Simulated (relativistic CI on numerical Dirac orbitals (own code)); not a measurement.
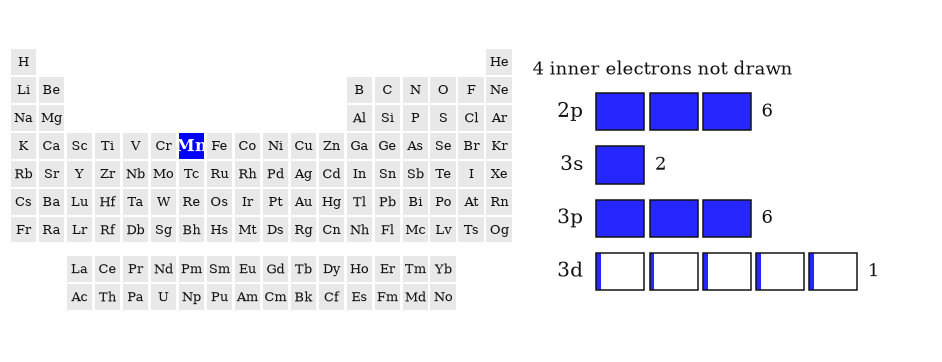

Left, the place of manganese in the periodic table; right, the outer shells of the leading configuration of the lowest level: a box for each of the 2l + 1 orbitals, shaded by the share of the shell that is filled, with the electron count at the right.

## Run report: Mn⁶⁺, relativistic CI calculation

- system: Mn⁶⁺.
- method: Dirac-Coulomb-Breit CI, KLI orbitals optimised for each configuration, model QED (radiative potential, 1s self-energy scaled to tabulated hydrogen-like ionisation energies), no configuration mixing (relativistic CI on numerical Dirac orbitals, in-house)

Input:
```
atom Mn  Z=25  charge=6  electrons=19
nucleus A=55  rms_radius_fm=3.7057
hamiltonian dirac-coulomb  breit=on  qed=on  c_scale=1
orbitals kli  potential=per-configuration
slater_scale 1
correlation none
mixing off
configurations
  [Ar] 3d
  [Ne] 3s2 3p5 3d2
  [Ar] 4s
  [Ne] 3s2 3p4 3d3
  [Ar] 4p
  [Ne] 3s 3p6 3d2
  [Ar] 4d
  [Ar] 4f
  [Ar] 5s
  [Ar] 5p
  [Ne] 3p6 3d3
  [Ar] 5d
  [Ar] 5f
  [Ar] 6s
  [Ne] 3s2 3p5 3d 4s
  [Ar] 5g
  [Ar] 6p
  [Ar] 6d
  [Ar] 7s
  [Ar] 7p
  [Ne] 3s2 3p5 3d 4p
  [Ne] 3s 3p5 3d3
  [Ne] 3s2 3p5 3d 4d
  [Ne] 3s2 3p5 3d 4f
  [Ne] 3s2 3p5 3d 5s
  [Ne] 3s2 3p5 3d 5p
  [Ne] 3s 3p6 3d 4s
  [Ne] 3s2 3p5 3d 5d
end
```

The program writes its results to a structured record and prints no log; tables and figures of this report are taken from that record.

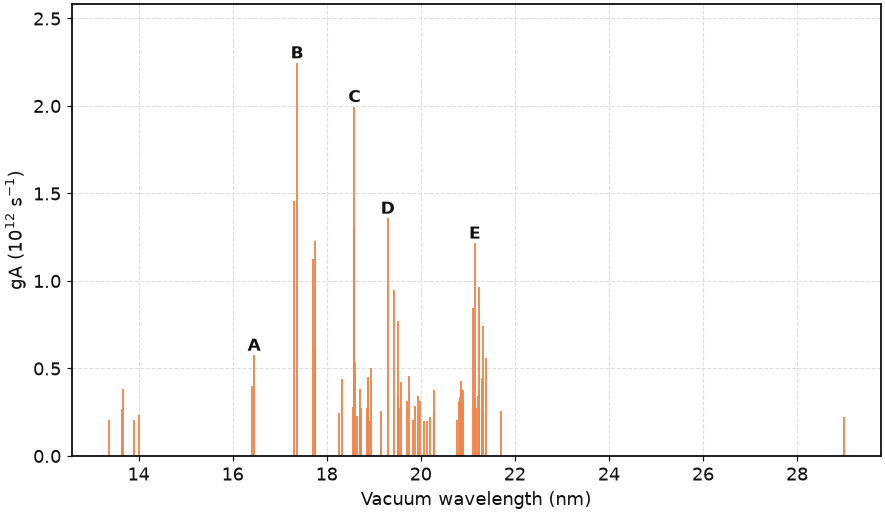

The stronger electric dipole lines (weighted rates gA) for Mn⁶⁺. A: 3s² 3p⁶ 4f ²F°₇/₂ → 3s² 3p⁶ 3d ²D₅/₂, 16.46 nm, gA = 5.7×10¹¹ s⁻¹; B: 3s² 3p⁵ 3d² ²D°₅/₂ → 3s² 3p⁶ 3d ²D₅/₂, 17.37 nm, gA = 2.2×10¹² s⁻¹; C: 3s² 3p⁴ 3d³ ⁴G₁₁/₂ → 3s² 3p⁵ 3d² ⁴G°₁₁/₂, 18.59 nm, gA = 2.0×10¹² s⁻¹; D: 3s² 3p⁵ 3d² ²F°₇/₂ → 3s² 3p⁶ 3d ²D₅/₂, 19.30 nm, gA = 1.4×10¹² s⁻¹; E: 3s² 3p⁴ 3d³ ⁴H₁₃/₂ → 3s² 3p⁵ 3d² ⁴G°₁₁/₂, 21.15 nm, gA = 1.2×10¹² s⁻¹. The strongest, B, lies in the extreme ultraviolet region.

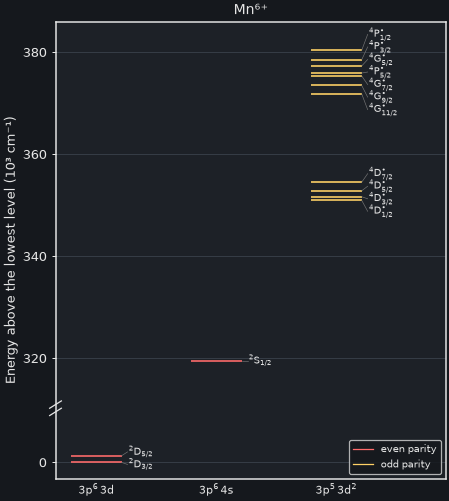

Level diagram of Mn⁶⁺. The lowest level is 3p⁶ 3d ²D₃/₂. The first excited level, 3p⁶ 3d ²D₅/₂, lies at 1,300 cm⁻¹. The lowest level of opposite parity, 3p⁵ 3d² ⁴D°₁/₂, is at 351,000 cm⁻¹. The levels are close to LS coupling (mean leading weight 98 % in LS and 61 % in jj).

```csv
Configuration,Level,E (cm⁻¹),Landé g,Lifetime (s; – stable or not computed)
3p⁶ 3d,²D₃/₂,0,0.799,–
3p⁶ 3d,²D₅/₂,"1,298",1.200,4.2×10¹
3p⁶ 4s,²S₁/₂,"319,500",2.002,3.2×10⁻⁶
3p⁵ 3d²,⁴D°₁/₂,"351,000",0.000,5.3×10⁻⁷
3p⁵ 3d²,⁴D°₃/₂,"351,700",1.198,2.9×10⁻⁷
3p⁵ 3d²,⁴D°₅/₂,"352,800",1.369,2.4×10⁻⁷
3p⁵ 3d²,⁴D°₇/₂,"354,500",1.426,2.7×10⁻⁷
3p⁵ 3d²,⁴G°₁₁/₂,"371,800",1.273,–
3p⁵ 3d²,⁴G°₉/₂,"373,500",1.178,–
3p⁵ 3d²,⁴G°₇/₂,"375,400",1.001,7.5×10⁻⁷
3p⁵ 3d²,⁴P°₅/₂,"375,900",1.596,4.5×10⁻⁷
3p⁵ 3d²,⁴G°₅/₂,"377,300",0.613,9.9×10⁻⁷
3p⁵ 3d²,⁴P°₃/₂,"378,500",1.730,1.3×10⁻⁷
3p⁵ 3d²,⁴P°₁/₂,"380,300",2.655,3.4×10⁻⁷
```

Results in brief:

- outcome: converged
- lowest level: 3s² 3p⁶ 3d ²D₃/₂
- first excited level: 3s² 3p⁶ 3d ²D₅/₂, 1,298 cm⁻¹
- levels computed: 1069
- SCF iterations: 249
- hardware: 1 CPU thread, shared host
- wall time: 1.3 s

Remarks:

Limits: configurations can be misplaced by up to about 7 % of their energy; only a limited list of configurations is included, so lower levels can be missing; only lines among the lowest 400 of 1069 levels are drawn, so those from 3s² 3p⁵ 3d 4d are incomplete.
